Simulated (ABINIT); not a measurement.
**AlPO4 (P2_1): G0W0 with ABINIT, start to end**

Wanted: ground state, empty states, screening and self-energy for AlPO4 (P2_1).

Main program and level: ABINIT 10.8.3; LDA and many-body steps on it, plane waves.

## (1) The structure

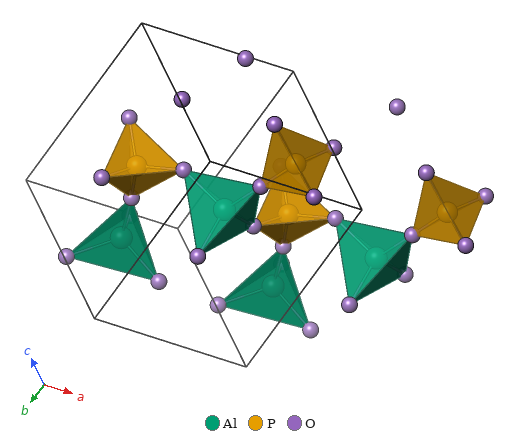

Start, viewed from a free direction; aluminium teal, phosphorus orange, oxygen purple. 2×1×1 cells are drawn. Bonds to atoms that aren't drawn are left out. Some periodic images of atoms are drawn too.

The cell and positions are those that the Materials Project relaxed with its own functionals (PBE, PBE+U or r2SCAN), kept fixed.

## (2) Ground state

This step: ABINIT 10.8.3; DFT, LDA, plane waves, norm-conserving pseudopotentials.

The ground-state density comes first.

Contents of run.abi:

```
acell 3*1.0 Angstrom
rprim 
  4.981947676800 0.000000000000 0.000000000000
  0.000000000000 8.271286500000 0.000000000000
  -2.419651354900 0.000000000000 4.445200511600
ntypat 3
znucl 13 15 8
natom 12
typat 1 1 2 2 3 3 3 3 3 3 3 3
xred 
  0.420469880000 0.932133480000 0.654583590000
  0.579530120000 0.432133480000 0.345416410000
  0.252002900000 0.558387370000 0.689616280000
  0.747997100000 0.058387370000 0.310383720000
  0.434498390000 0.445845930000 0.596029410000
  0.565501610000 0.945845930000 0.403970590000
  0.912471040000 0.544283100000 0.470576670000
  0.087528960000 0.044283100000 0.529423330000
  0.350937910000 0.731688160000 0.690768960000
  0.649062090000 0.231688160000 0.309231040000
  0.691226500000 0.010961970000 0.997252920000
  0.308773500000 0.510961970000 0.002747080000
pp_dirpath "pseudos"
pseudos "Al.upf, P.upf, O.upf"
ecut 36
ngkpt 4 2 4
nshiftk 1
shiftk 0 0 0
kptopt 1
chksymbreak 0
nband 42
occopt 1
tolvrs 1e-08
nstep 60
prtwf 0
optforces 0
optstress 0
indata_prefix "in"
outdata_prefix "out"
tmpdata_prefix "tmp"
```

Run with:

```console
$ OMP_NUM_THREADS=1 mpirun -n 4 abinit run.abi > log
```

Numbers of over 12 decimals in the logs are rounded to 6 here.

Output:

```text
.Version 10.8.3 of ABINIT. v10.8.2 released Aug 2026.

 Symmetries : space group P2_1 (#  4); Bravais mP (primitive monocl.)
================================================================================
 Values of the parameters that define the memory need of the present run
     intxc =       0    ionmov =       0      iscf =       7    lmnmax =       6
     lnmax =       6     mgfft =      90  mpssoang =       3    mqgrid =    4222
     natom =      12  nloc_mem =       1    nspden =       1   nspinor =       1
    nsppol =       1      nsym =       2    n1xccc =    2501    ntypat =       3
    occopt =       1   xclevel =       1
-    mband =          42        mffmem =           1         mkmem =           5
       mpw =       12782          nfft =      262440          nkpt =          20
================================================================================
  Rough estimation (10% accuracy) of disk space for files :
================================================================================

--------------------------------------------------------------------------------
------------- Echo of variables that govern the present computation ------------
--------------------------------------------------------------------------------
 -outvars: echo values of preprocessed input variables --------
            acell      1.8897261259E+00  1.8897261259E+00  1.8897261259E+00 Bohr

      chksymbreak           0
             ecut      3.60000000E+01 Hartree
-          fftalg         312

              ixc       -1012
              kpt      0.00000000E+00  0.00000000E+00  0.00000000E+00
                       2.50000000E-01  0.00000000E+00  0.00000000E+00
                       5.00000000E-01  0.00000000E+00  0.00000000E+00
                       0.00000000E+00  5.00000000E-01  0.00000000E+00
                       2.50000000E-01  5.00000000E-01  0.00000000E+00
                       5.00000000E-01  5.00000000E-01  0.00000000E+00
                       0.00000000E+00  0.00000000E+00  2.50000000E-01
                       2.50000000E-01  0.00000000E+00  2.50000000E-01
                       5.00000000E-01  0.00000000E+00  2.50000000E-01
   [... 9 further rows ...]
                       2.50000000E-01  5.00000000E-01  5.00000000E-01
                       5.00000000E-01  5.00000000E-01  5.00000000E-01
         kptrlatt        4    0    0      0    2    0      0    0    4
          kptrlen      3.12609324E+01
P           mkmem           5
            natom          12
            nband          42
            ngfft          54      90      54
             nkpt          20
            nstep          60
             nsym           2
           ntypat           3
              occ      2.000000  2.000000  2.000000  2.000000  2.000000  2.000000
                       2.000000  2.000000  2.000000  2.000000  2.000000  2.000000
                       2.000000  2.000000  2.000000  2.000000  2.000000  2.000000
                       2.000000  2.000000  2.000000  2.000000  2.000000  2.000000
                       2.000000  2.000000  2.000000  2.000000  2.000000  2.000000
                       2.000000  2.000000  0.000000  0.000000  0.000000  0.000000
                       0.000000  0.000000  0.000000  0.000000  0.000000  0.000000
        optforces           0
        optstress           0
            prtwf           0
            rprim      4.9819476768E+00  0.0000000000E+00  0.0000000000E+00
[...]
spgroup           4

           tolvrs      1.00000000E-08

             xred      4.2046988000E-01  9.3213348000E-01  6.5458359000E-01
[...]
znucl       13.00000   15.00000    8.00000

================================================================================

 chkinp: Checking input parameters for consistency.

================================================================================
== DATASET  1 ==================================================================
-   mpi_nproc: 4, omp_nthreads: 1 (-1 if OMP is not activated)

--- !DatasetInfo
iteration_state: {dtset: 1, }
dimensions: {natom: 12, nkpt: 20, mband: 42, nsppol: 1, nspinor: 1, nspden: 1, mpw: 12782, }
cutoff_energies: {ecut:  36.0, pawecutdg:  -1.0, }
electrons: {nelect:   6.40000000E+01, charge:   0.00000000E+00, occopt:   1.00000000E+00, tsmear:   1.00000000E-02, }

 Real(R)+Recip(G) space primitive vectors, cartesian coordinates (Bohr,Bohr^-1):
 R(1)=  9.4145167  0.0000000  0.0000000  G(1)=  0.1062189  0.0000000  0.0578180
 R(2)=  0.0000000 15.6304662  0.0000000  G(2)=  0.0000000  0.0639776  0.0000000
 R(3)= -4.5724784  0.0000000  8.4002115  G(3)=  0.0000000  0.0000000  0.1190446
 Unit cell volume ucvol=  1.2361187E+03 bohr^3
 Angles (23,13,12)=  9.00000000E+01  1.18560733E+02  9.00000000E+01 degrees

 getcut: wavevector=  0.0000  0.0000  0.0000  ngfft=  54  90  54
         ecut(hartree)=     36.000   => boxcut(ratio)=   2.09059

--- Pseudopotential description ------------------------------------------------
- Al Generated using ONCVPSP code by D. R. Hamann
- 13.00000   3.00000  180309                  znucl, zion, pspdat
12 -1012 2 -1 1854                            pspcod,pspxc,lmax,lloc,mmax
     nproj     2     2     2
  pspatm : epsatm=    0.57439143
         --- l  ekb(1:nproj) -->
[...]
pspatm : epsatm=    6.27558587
         --- l  ekb(1:nproj) -->
[...]
2   -1.033686
 pspatm: atomic psp has been read  and splines computed

   4.18667105E+03                                ecore*ucvol(ha*bohr**3)
--------------------------------------------------------------------------------

_setup2: Arith. and geom. avg. npw (full set) are   12753.344   12753.334

================================================================================

--- !BeginCycle
iteration_state: {dtset: 1, }
solver: {iscf: 7, nstep: 60, nline: 4, wfoptalg: 0, }
tolerances: {tolvrs: 1.00E-08, }

     iter   Etot(hartree)      deltaE(h)  residm     vres2
 ETOT  1  -150.34348721735    -1.503E+02 1.310E-01 2.084E+03
 ETOT  2  -150.59042660081    -2.469E-01 1.483E-02 1.595E+03
 ETOT  3  -151.24386686510    -6.534E-01 7.082E-03 2.511E+01
 ETOT  4  -151.24949074285    -5.624E-03 4.652E-03 1.603E+00
 ETOT  5  -151.24953907618    -4.833E-05 2.038E-03 2.684E-01
 ETOT  6  -151.24954794975    -8.874E-06 3.518E-03 1.092E-01
 ETOT  7  -151.24956754882    -1.960E-05 1.111E-03 5.737E-03
 ETOT  8  -151.24956801886    -4.700E-07 1.036E-03 3.686E-04
 ETOT  9  -151.24956803255    -1.369E-08 6.836E-04 4.260E-05
 ETOT 10  -151.24956803341    -8.578E-10 5.773E-04 1.013E-05
 ETOT 11  -151.24956803524    -1.825E-09 3.549E-04 2.215E-06
 ETOT 12  -151.24956803553    -2.954E-10 3.042E-04 1.023E-07
 ETOT 13  -151.24956803553     2.842E-13 1.873E-04 5.325E-09

 At SCF step   13       vres2   =  5.32E-09 < tolvrs=  1.00E-08 =>converged.

--- !ResultsGS
iteration_state: {dtset: 1, }
comment   : Summary of ground state results
lattice_vectors:
- [  9.4145167,   0.0000000,   0.0000000, ]
- [  0.0000000,  15.6304662,   0.0000000, ]
- [ -4.5724784,   0.0000000,   8.4002115, ]
lattice_lengths: [   9.41452,   15.63047,    9.56405, ]
lattice_angles: [ 90.000, 118.561,  90.000, ] # degrees, (23, 13, 12)
lattice_volume:   1.2361187E+03
convergence: {deltae:  2.842E-13, res2:  5.325E-09, residm:  1.873E-04, diffor:  0.000E+00, }
etotal    :  -1.51249568E+02
entropy   :   0.00000000E+00
fermie    :  -3.69475815E-02
cartesian_stress_tensor: null
pressure_GPa: null
xred      :
- [  4.2047E-01,   9.3213E-01,   6.5458E-01, Al]
- [  5.7953E-01,   4.3213E-01,   3.4542E-01, Al]
- [  2.5200E-01,   5.5839E-01,   6.8962E-01,  P]
- [  7.4800E-01,   5.8387E-02,   3.1038E-01,  P]
- [  4.3450E-01,   4.4585E-01,   5.9603E-01,  O]
- [  5.6550E-01,   9.4585E-01,   4.0397E-01,  O]
- [  9.1247E-01,   5.4428E-01,   4.7058E-01,  O]
- [  8.7529E-02,   4.4283E-02,   5.2942E-01,  O]
- [  3.5094E-01,   7.3169E-01,   6.9077E-01,  O]
- [  6.4906E-01,   2.3169E-01,   3.0923E-01,  O]
- [  6.9123E-01,   1.0962E-02,   9.9725E-01,  O]
- [  3.0877E-01,   5.1096E-01,   2.7471E-03,  O]
cartesian_forces: null
force_length_stats: {min: null, max: null, mean: null, }

 Integrated electronic density in atomic spheres:
 ------------------------------------------------
 Atom  Sphere_radius  Integrated_density
[...]
================================================================================

 ----iterations are completed or convergence reached----

 Mean square residual over all n,k,spin=   94.549E-08; max=  18.731E-05
 reduced coordinates (array xred) for   12 atoms
[...]
0.087528960000      0.044283100000      0.529423330000
       0.350937910000      0.731688160000      0.690768960000
       0.649062090000      0.231688160000      0.309231040000
       0.691226500000      0.010961970000      0.997252920000
       0.308773500000      0.510961970000      0.002747080000
 rms dE/dt=  0.0000E+00; max dE/dt=  0.0000E+00; dE/dt below (all hartree)
    1       0.000000000000      0.000000000000      0.000000000000
    2       0.000000000000      0.000000000000      0.000000000000
    3       0.000000000000      0.000000000000      0.000000000000
    4       0.000000000000      0.000000000000      0.000000000000
    5       0.000000000000      0.000000000000      0.000000000000
    6       0.000000000000      0.000000000000      0.000000000000
    7       0.000000000000      0.000000000000      0.000000000000
    8       0.000000000000      0.000000000000      0.000000000000
    9       0.000000000000      0.000000000000      0.000000000000
   10       0.000000000000      0.000000000000      0.000000000000
[...]
cartesian coordinates (angstrom) at end:
[...]
8     -0.844955     0.366278     2.353393
    9      0.076934     6.052002     3.070607
   10      2.485362     1.916359     1.374594
   11      1.030650     0.090670     4.432989
   12      1.531646     4.226313     0.012211
 length scales=  1.889726125908  1.889726125908  1.889726125908 bohr
              =  1.000000000000  1.000000000000  1.000000000000 angstroms
 prteigrs : about to open file out_EIG
 Fermi (or HOMO) energy (hartree) =  -0.03695   Average Vxc (hartree)=  -0.31393
 Eigenvalues (hartree) for nkpt=  20  k points:
 kpt#   1, nband= 42, wtk=  0.03125, kpt=  0.0000  0.0000  0.0000 (reduced coord)
  -0.77710   -0.77092   -0.68490   -0.67283   -0.67173   -0.67165   -0.67064   -0.67042
  -0.38065   -0.34338   -0.27682   -0.25455   -0.25077   -0.24574   -0.24545   -0.23776
  -0.14858   -0.13885   -0.13518   -0.12814   -0.12191   -0.11162   -0.10833   -0.10744
  -0.10682   -0.10605   -0.07450   -0.05943   -0.05542   -0.04837   -0.04163   -0.03695
   0.16588    0.24903    0.26884    0.29074    0.29192    0.30806    0.32460    0.33789
   0.34663    0.35413
 prteigrs : prtvol=0 or 1, do not print more k-points.

--- !EnergyTerms
iteration_state     : {dtset: 1, }
comment             : Components of total free energy in Hartree
kinetic             :  9.85480328732268E+01
hartree             :  6.62183433612045E+01
xc                  : -4.00126120093299E+01
Ewald energy        : -7.44339624999869E+01
psp_core            :  3.38694898994072E+00
local_psp           : -1.84905402311042E+02
non_local_psp       : -2.00509164395449E+01
total_energy        : -1.51249568035532E+02
total_energy_eV     : -4.11571041535263E+03
band_energy         : -1.87704869164348E+01

== END DATASET(S) ==============================================================
================================================================================

 -outvars: echo values of variables after computation  --------
           etotal     -1.5124956804E+02
            nband          42
             nkpt          20
          spgroup           4
 [... the other variables as echoed above ...]

 Calculation completed.
```

Wall time 3 min (4 MPI ranks of Arm Neoverse V1, shared host); peak memory 0.63 GiB.

This step gave:

```yaml
total_energy: -4115.7104 eV
gap: 5.519 eV
k_of_the_valence_top: 0, 0, 0
k_of_the_conduction_bottom: 0, 0, 0
least_direct_gap: 5.519 eV
```

The gap is direct, at Γ.

[end of part 1 of 3]

[Paths, hosts, dates, memory and timing lines, banners, echoed tables and standing remarks are left out of the program output.]

[Logs are printed without paths, hosts, clocks, repeated set-up lines and the standing remarks that a program may print on its own settings, such as how far it seeks lower states.]

[Runs of the session that timed out or met a known fault of the program may be left out.]

[Hosts, paths, dates, database ids (printed as entryN), source tags and the programs' standing remarks are cut or masked in the printed files.]

[G0W0 gaps are taken among the corrected bands and points alone; a level outside them can change the order at an edge.]

[Where the unnamed code stands beside ABINIT at settings called matched, ABINIT's density can come from a denser mesh and the files from another edition; pairs whose starting gaps differed by over 0.03 eV were left out, so agreement reads better than it is.]
